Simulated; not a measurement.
**Te2Mo (layers cut from the bulk crystal): band gap by G0W0 on PBEsol**

Wanted: the gap of Te2Mo (layers cut from the bulk crystal) with a many-body correction, and the time that it takes.

Program: an electronic-structure code. Level of theory: PBEsol, then G0W0 on it, plane waves, PAW. Results are calculated unless marked as measured.

## Step 1: Set-up

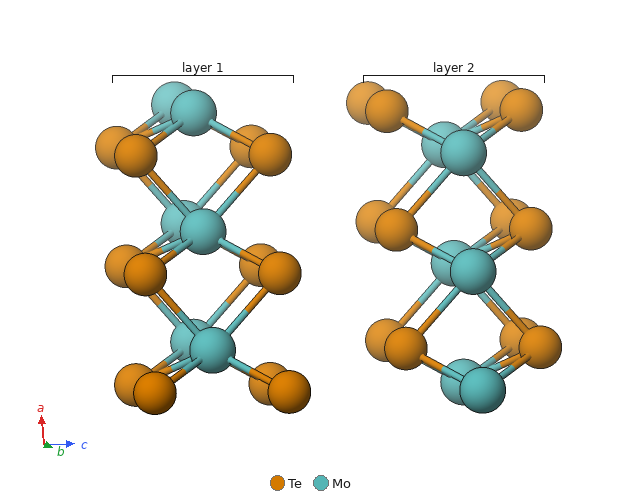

Start, viewed from the side, with the c axis across the page; tellurium orange, molybdenum teal. 3×2×1 cells are drawn.

The cell holds 6 atoms: 4 Te and 2 Mo. Cell: a = 3.518 Å, b = 3.518 Å, c = 48.400 Å, α = 90.0°, β = 90.0°, γ = 120.0°. It derives from Te2Mo. Regions: layer 1, 3 atoms (2 Te and 1 Mo); layer 2, 3 atoms (2 Te and 1 Mo). Vacuum lies along c.

The start is a generated structure, not a measured one. At the settings of the band run the largest force is still 0.12 eV/Å. Spin-orbit coupling is left out unless a step names it. The Coulomb interaction is cut off across the vacuum.

The logs state that the PAW files were generated under PBE.

## Step 2: Relaxing the structure

The structure is relaxed first.

This step: DFT, PBEsol-D3(BJ), plane waves, PAW; PAW set soft_1.

input.yaml reads:

```yaml
crystal:
  lattice:
    - [3.5182, 0.0, 0.0]
    - [-1.7591, 3.0468505756, 0.0]
    - [0.0, 0.0, 48.4]
  atoms:
    - { symbol: Te, position: [0.33333333, 0.66666667, 0.3905786247] }
    - { symbol: Mo, position: [0.66666667, 0.33333333, 0.4278223112] }
    - { symbol: Te, position: [0.33333333, 0.66666667, 0.4650659977] }
    - { symbol: Te, position: [0.66666667, 0.33333333, 0.5349340023] }
    - { symbol: Mo, position: [0.33333333, 0.66666667, 0.5721776888] }
    - { symbol: Te, position: [0.66666667, 0.33333333, 0.6094213753] }
  periodic: [true, true, false]
kpoints:
  mp_grid: { grid: [9, 9, 1] }
hamiltonian:
  xc: pbesol
  dispersion: d3bj
  pseudopotentials: { kind: paw, paw: { folder: soft_1 }, xc_functional: pbe }
scf:
  occupations: { method: fermi_dirac, width: 0.02 }
relax:
  f_tol: 0.01
  max_steps: 100
  cell: {}
```

On the command line:

```bash
$ dft run input.yaml --threads 2 --pin off --max-ram 73728MiB --backend cuda --events-out ev --progress --plain --runs-dir out --devices 1 --max-vram 13GiB
```

Numbers of over 12 decimals in the logs are rounded to 6 here.

What it wrote:

```text
GPUs: using 1 of 1 available (devices: 1).
Engine: dft, x86_64-unknown-linux-gnu
Pseudopotentials: kind: paw
Pseudopotential: Te, paw, valence charge 16, recommended cutoff 420 eV (normal), soft_1/Te.paw
Pseudopotential: Mo, paw, valence charge 14, recommended cutoff 420 eV (normal), soft_1/Mo.paw
Functional definition: PBEsol
  exchange = pbesol_x
  correlation = pbesol_c
device memory: the entry about to start is reckoned to put 3.5 GiB on a device that reports 49.6 GiB free (of which the cap on the GPU budget leaves the run 13.0 GiB)
GPU FFT provider: cuFFT
GPU libraries: cuBLAS 13.8.2, cuFFT 12.4.0, cuSOLVER 12.3.4
Crystal: 6 atoms, lattice volume = 518.820 Å³
Basis set: ecut = 420 eV, 10115 PW (Γ), exchange–correlation on 48×48×648 points (8 copies of the dense FFT grid, shifted against one another)
Bands: 56, of which v1, the nominal top of the filled ones, is band 46 counted from 1 (45 counted from 0)
Symmetry: 12 space group operations
Space group: P-3m1 (ITA 164), of the structure as read, at distance tolerance 8.0e-5 Å
k-points: 12 of 81
Non-local potential: Te, projectors of the file, l = 0: 2, l = 1: 2, l = 2: 2, l = 3: 1
Non-local potential: Mo, projectors of the file, l = 0: 3, l = 1: 2, l = 2: 2, l = 3: 1
PAW form: soft (Blöchl's): semilocal exchange-correlation on the pseudo side does not see the compensation charge
PAW frozen core: Te, regenerated for the run's functional, and the local potential with it (the file was generated under x = pbe(κ = 0.804, μ = 0.219515), c = pbe(β = 0.066725))
PAW frozen core: Mo, regenerated for the run's functional, and the local potential with it (the file was generated under x = pbe(κ = 0.804, μ = 0.219515), c = pbe(β = 0.066725))
PAW one-centre angular grid: Te, 590 points (default); XC on 64 Gauss nodes
PAW one-centre angular grid: Mo, 590 points (default); XC on 64 Gauss nodes
Initial density: superposition of atomic densities (neutral atoms: chi_scale 0, normalization atom)
Initial wavefunctions: pseudopotential atomic-orbital guess
GPU buffer pool allocated for 186624 grid points (all kernels)
GPU transforms: local potential and band sums: pruned to the plane-wave sphere, on 24×24×324
Functional: x = pbesol(κ = 0.804, μ = 0.123457), c = pbesol(β = 0.046)
SCF iter   1: F=—  HF=-37407.073204 eV  |F-HF|=—  |Δ(HF+E_count)|=         —  Δρ=2.75e-2  dr2=5.31e0  ethr=3.10e-3  ⟨swp⟩=21.2  Hψ=4898  notcnv=0
preconditioner: auto → Resta (q_TF=auto, 2.045 Å⁻¹)  ε∞=2.6  [insulator: Δε(μ)=1.094 eV  Ē_g=7.741 eV  σ=0.020 eV  W_gap=1.00  n_scr=30 (ndim 8)  ℏωp=9.8 eV  f_vac=0.696  D(μ)=0.00/eV (n_scr^D=0)  ε∞_Penn≈2.6  vacuum switching on, ρ_ref=4.3e-3 e/Å³]
SCF iter   2: F=—  HF=-37406.175261 eV  |F-HF|=—  |Δ(HF+E_count)|=   8.98e-1  Δρ=1.54e-2  dr2=4.65e0  ethr=3.10e-3  ⟨swp⟩=4.0  Hψ=1569  notcnv=0  defer=36
SCF iter   3: F=—  HF=-37405.733417 eV  |F-HF|=—  |Δ(HF+E_count)|=   4.42e-1  Δρ=1.03e-2  dr2=8.50e-1  ethr=3.10e-3  ⟨swp⟩=3.5  Hψ=1081  notcnv=0  defer=36
SCF iter   4: F=—  HF=-37405.616418 eV  |F-HF|=—  |Δ(HF+E_count)|=   1.17e-1  Δρ=4.36e-3  dr2=1.22e-1  ethr=9.24e-4  ⟨swp⟩=2.7  Hψ=1034  notcnv=0  defer=36
SCF iter   5: F=—  HF=-37405.601405 eV  |F-HF|=—  |Δ(HF+E_count)|=   1.50e-2  Δρ=6.37e-4  dr2=1.41e-3  ethr=1.32e-4  ⟨swp⟩=3.4  Hψ=1409  notcnv=0  defer=36
SCF iter   6: F=—  HF=-37405.601409 eV  |F-HF|=—  |Δ(HF+E_count)|=   3.53e-6  Δρ=2.15e-4  dr2=9.62e-4  ethr=1.53e-6  ⟨swp⟩=4.7  Hψ=1803  notcnv=0  defer=36
SCF iter   7: F=—  HF=-37405.601607 eV  |F-HF|=—  |Δ(HF+E_count)|=   1.98e-4  Δρ=1.64e-4  dr2=1.71e-3  ethr=1.05e-6  ⟨swp⟩=2.6  Hψ=868  notcnv=0  defer=36
SCF iter   8: F=—  HF=-37405.601615 eV  |F-HF|=—  |Δ(HF+E_count)|=   7.76e-6  Δρ=6.03e-5  dr2=2.21e-4  ethr=1.05e-6  ⟨swp⟩=2.3  Hψ=858  notcnv=0  defer=36
SCF iter   9: F=—  HF=-37405.601132 eV  |F-HF|=—  |Δ(HF+E_count)|=   4.82e-4  Δρ=1.95e-5  dr2=2.25e-5  ethr=2.40e-7  ⟨swp⟩=2.2  Hψ=861  notcnv=0  defer=36
SCF iter  10: F=—  HF=-37405.601783 eV  |F-HF|=—  |Δ(HF+E_count)|=   6.51e-4  Δρ=6.16e-6  dr2=2.82e-7  ethr=2.45e-8  ⟨swp⟩=2.7  Hψ=940  notcnv=0  defer=36
SCF iter  11: F=-37405.601783 eV  HF=-37405.601783 eV  |F-HF|=1.59e-8  |Δ(HF+E_count)|=   3.67e-9  Δρ=1.89e-6  dr2=2.62e-8  ethr=1.09e-10  ⟨swp⟩=8.0  Hψ=3248  notcnv=0
SCF 1 converged in 11 iterations: F = -37405.601783 eV  dr2 = 2.62e-8
  greatest PAW one-centre occupation: 0.998 electrons in one spin orbital (limit 2), on the Mo atom at site 4 (counted from 0), in its partial waves of l = 0
relax step   1: F+E_penalty+E_count = -37405.60178332 eV  Δ(F+E_penalty+E_count) = +0.000e0 eV  max|allowed force component| = 2.493e-1 eV/Å  Δτ_max = 0.0000 Å  P = -5.984 N/m  Ω = 518.820 Å³  fix = [c, alpha, beta]  reactions: c +0.000 N/m  (11 SCF iters, dr2 threshold 1.00e-7 eV, accepted)
[...]
relax step   2: F+E_penalty+E_count = -37405.70694465 eV  Δ(F+E_penalty+E_count) = -1.052e-1 eV  max|allowed force component| = 2.178e-1 eV/Å  Δτ_max = 0.1958 Å  P = +3.895 N/m  Ω = 483.257 Å³  energy of the carried Pulay correction = +2.382e-3 eV  fix = [c, alpha, beta]  reactions: c +0.000 N/m  (10 SCF iters, dr2 threshold 6.00e-7 eV, accepted)
[...]
relax step   3: F+E_penalty+E_count = -37405.72054857 eV  Δ(F+E_penalty+E_count) = -1.360e-2 eV  max|allowed force component| = 1.986e-1 eV/Å  Δτ_max = 0.0613 Å  P = -1.391 N/m  Ω = 500.690 Å³  energy of the carried Pulay correction = +1.179e-3 eV  fix = [c, alpha, beta]  reactions: c -0.000 N/m  (8 SCF iters, dr2 threshold 6.00e-7 eV, accepted)
[...]
relax step   4: F+E_penalty+E_count = -37405.73581572 eV  Δ(F+E_penalty+E_count) = -1.527e-2 eV  max|allowed force component| = 3.973e-2 eV/Å  Δτ_max = 0.0527 Å  P = +0.132 N/m  Ω = 495.971 Å³  energy of the carried Pulay correction = +1.498e-3 eV  fix = [c, alpha, beta]  reactions: c +0.000 N/m  (8 SCF iters, dr2 threshold 6.00e-7 eV, accepted)
[...]
relax step   5: F+E_penalty+E_count = -37405.73608453 eV  Δ(F+E_penalty+E_count) = -2.688e-4 eV  max|allowed force component| = 5.812e-2 eV/Å  Δτ_max = 0.0310 Å  P = -0.147 N/m  Ω = 495.349 Å³  energy of the carried Pulay correction = +1.540e-3 eV  fix = [c, alpha, beta]  reactions: c -0.000 N/m  (8 SCF iters, dr2 threshold 9.87e-8 eV, accepted)
[...]
relax step   6: F+E_penalty+E_count = -37405.73656688 eV  Δ(F+E_penalty+E_count) = -4.823e-4 eV  max|allowed force component| = 1.191e-3 eV/Å  Δτ_max = 0.0091 Å  P = +0.009 N/m  Ω = 495.733 Å³  energy of the carried Pulay correction = +1.514e-3 eV  fix = [c, alpha, beta]  reactions: c +0.000 N/m  (6 SCF iters, dr2 threshold 2.11e-7 eV, accepted)
[...]
relax step   7: F+E_penalty+E_count = -37405.73506509 eV  Δ(F+E_penalty+E_count) = +1.502e-3 eV  max|allowed force component| = 1.224e-3 eV/Å  Δτ_max = 0.0000 Å  P = +0.006 N/m  Ω = 495.733 Å³  fix = [c, alpha, beta]  reactions: c +0.000 N/m  stress off target by 6.03e-3 N/m on what of the cell is left free  SCF on the basis re-selected at this cell (its energy is not comparable with the rows above)  (9 SCF iters)
basis re-selected at this cell: Δ(F+E_penalty+E_count) = +1.502e-3 eV, ΔP = -0.003 N/m vs the last step (what re-selecting the basis moved, of the pressure what is left beyond the Pulay correction that the steps carried, after the strain that the cell walked since its last selection, with what the two solves' SCF thresholds leave and, on support functions, any second-order correction that the steps lacked; it is no m [...]
SCF converged after 9 iterations
Free energy (F): -37405.735065 eV
Harris-Foulkes:  -37405.735065 eV  (|F-HF|=1.75e-10)
Internal energy: -37405.735065 eV  (E = F + TS)
E sigma→0 (E₀):  -37405.735065 eV
Fermi energy:    -4.233879 eV
--- Per-component energies (eV) ---
  E_band       = -2725.366490
  E_kinetic    = 1543.509016
  E_local      = -594225.714044  (includes V_loc(G=0)·N_el)
  E_nonlocal   = 579.030040
  E_hartree    = 296070.552730
  E_xc         = -839.663473
  E_vxc        = -850.309840  (∫ρ·V_xc dr)
  E_paw        = -24687.132452  (= ΣΔE_a)
  E_vpaw       = -1912.988249  (= ΣTr[D̂ρ^β])
  E_aug_tail   = 0.000444  (compensation charges beyond the density's cutoff)
  E_ewald      = 284154.520149
  E_disp       = -2.755319  (pairwise vdW)
  E_core_change = 1.917845  (= ΣΔE_core)
  E_smearing   = -0.000000  (= −TS)
  E_closure    = 0.000000  (closes the sum)
  Σ components = -37405.735065   (vs F -37405.735065, Δ=0.00e0)
--- Forces (eV/Å), atoms counted from 1 ---
  atom   1  Te    -0.00000000     0.00000000     0.00095442
  atom   2  Mo     0.00000000    -0.00000000    -0.00059660
  atom   3  Te     0.00000000     0.00000000     0.00122433
  atom   4  Te     0.00000000    -0.00000000    -0.00122433
  atom   5  Mo     0.00000000     0.00000000     0.00059660
  atom   6  Te    -0.00000000    -0.00000000    -0.00095442
  max |Σ_I F_I| component: 9.25e-18 eV/Å
--- 2D stress c σ (N/m, compression-positive) ---
        0.006027       0.000000      -0.000000
        0.000000       0.006027       0.000000
       -0.000000       0.000000       0.000000
  P = ½ c Tr σ = 0.0060 N/m
--- Band table (eV; the first three rows and the last of 12) ---
  k-point 0: bands = [... 42 lower, -5.6639, -5.6314, -5.6314, -4.5846, -1.6009 (-1.6009°), -1.6009 (-1.6009°), -1.4184 (-1.4184°), -1.4184 (-1.4184°), ... 6 higher]
  k-point 1: bands = [... 42 lower, -5.8116, -5.6153, -5.5907, -4.7112, -2.2097, -2.1388, -2.1043, -1.9978, ... 6 higher]
  k-point 2: bands = [... 42 lower, -5.8575, -5.8553, -5.7761, -5.4839, -3.2681, -3.0321, -2.6113, -2.5284, ... 6 higher]
  k-point 11: bands = [... 42 lower, -6.7030, -6.7030, -5.0418, -4.8125, -3.5507, -3.5507, -3.5200, -2.7926, ... 6 higher]
  ° read free of the cell's end (the report's vacuum.weakly_bound_levels)
--- Relaxed structure (6 steps of the walk, 6 accepted, 1 SCFs on fresh bases) ---
  F+E_penalty+E_count = -37405.73506509 eV   max|allowed force component| = 1.224e-3 eV/Å   (the final SCF, on the basis selected at the relaxed cell)
  cell:  # Å, volume = 495.7334 Å³
    - [3.439031, 0.0, 0]
    - [-1.719516, 2.978288, 0]
    - [0, 0, 48.4]
  atoms:
    - { symbol: Te, position: [0.333333, 0.666667, 0.393591] }
    - { symbol: Mo, position: [0.666667, 0.333333, 0.431076] }
    - { symbol: Te, position: [0.333333, 0.666667, 0.468637] }
    - { symbol: Te, position: [0.666667, 0.333333, 0.531363] }
    - { symbol: Mo, position: [0.333333, 0.666667, 0.568924] }
    - { symbol: Te, position: [0.666667, 0.333333, 0.606409] }
```

Elapsed: 24 s, on 1 × NVIDIA H100 80GB HBM3 (shared by 6 runs) with 2 threads of AMD EPYC 7R13 (Zen 3), shared host; peak memory 1.1 GiB.

Relaxation path:

```
step  energy less that of the first step (eV)  largest force component (eV/Å)  volume (Å³)
   1                                   0.0000                          0.2493       518.82
   2                                  -0.1052                          0.2178       483.26
   3                                  -0.1188                          0.1986       500.69
   4                                  -0.1340                          0.0397       495.97
   5                                  -0.1343                          0.0581       495.35
   6                                  -0.1348                          0.0012       495.73
  7*                                  -0.1333                          0.0012       495.73
```

Relaxation steps marked * repeat the geometry before them on a plane-wave basis chosen anew for their cell, so energy and pressure can jump there.

Forces are held to the 12 operations that the run works with; a distortion that breaks them can't arise in this run.

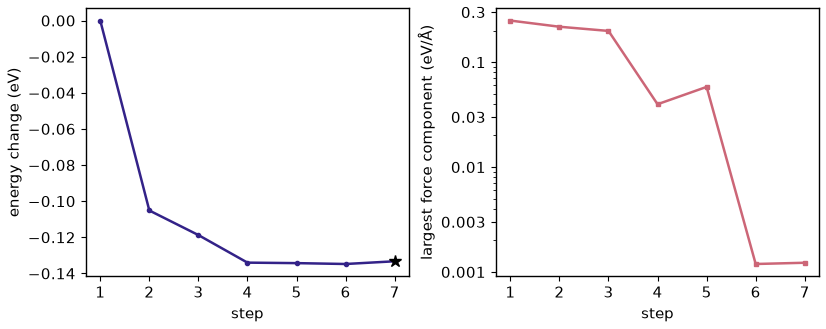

Energy and largest force along the relaxation. Stars mark steps on a basis chosen anew.

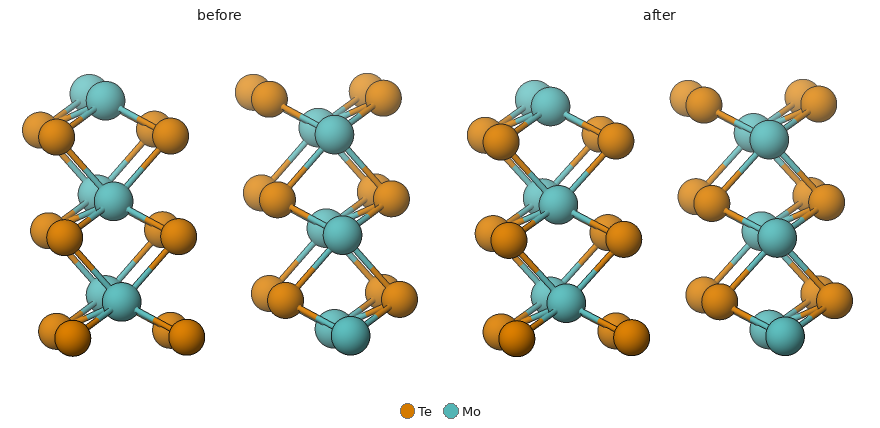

Before and after, at one scale.

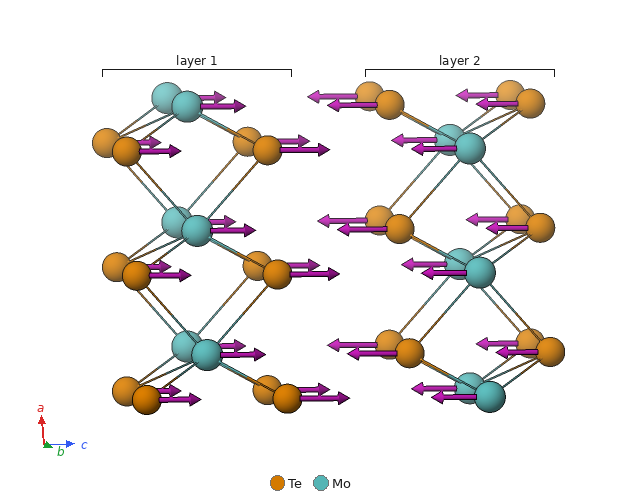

Displacements in the relaxation, exaggerated, measured against the changing cell; the longest in the cell stands for 0.17 Å. 3×2×1 cells are drawn.

```
cell as run  before  after  change
      a (Å)   3.518  3.439  -2.3 %
      b (Å)   3.518  3.439  -2.3 %
```

The atoms that moved most (Å, along periodic axes as changes of fractional coordinates times the final cell, across vacuum about the mean position):

```
atom     dx     dy      dz  length
 Te3  0.000  0.000   0.173   0.173
 Te4  0.000  0.000  -0.173   0.173
 Mo5  0.000  0.000  -0.157   0.157
 Mo2  0.000  0.000   0.157   0.157
 Te6  0.000  0.000  -0.146   0.146
 Te1  0.000  0.000   0.146   0.146
```

The relaxed structure:

```xyz
6
Lattice="3.4390 0.0000 0.0000 -1.7195 2.9783 0.0000 0.0000 0.0000 48.4000" Properties=species:S:1:pos:R:3
Te    0.0000    1.9855   19.0498
Mo    1.7195    0.9928   20.8641
Te    0.0000    1.9855   22.6820
Te    1.7195    0.9928   25.7180
Mo    0.0000    1.9855   27.5359
Te    1.7195    0.9928   29.3502
```

The program's warnings for this run: band table not solved further.

(Continued in part 2 of 3.)

[Paths, hosts, dates, memory and timing lines, banners, echoed tables and standing remarks are left out of the program output.]

[Logs are printed without paths, hosts, clocks, repeated set-up lines and the standing remarks that a program may print on its own settings, such as how far it seeks lower states.]

[Runs of the session that timed out or met a known fault of the program may be left out.]

[Cells called generated may have been cut or substituted from an entry of the Crystallography Open Database or the Materials Project.]

[Hosts, paths, dates, database ids (printed as entryN), source tags and the programs' standing remarks are cut or masked in the printed files.]
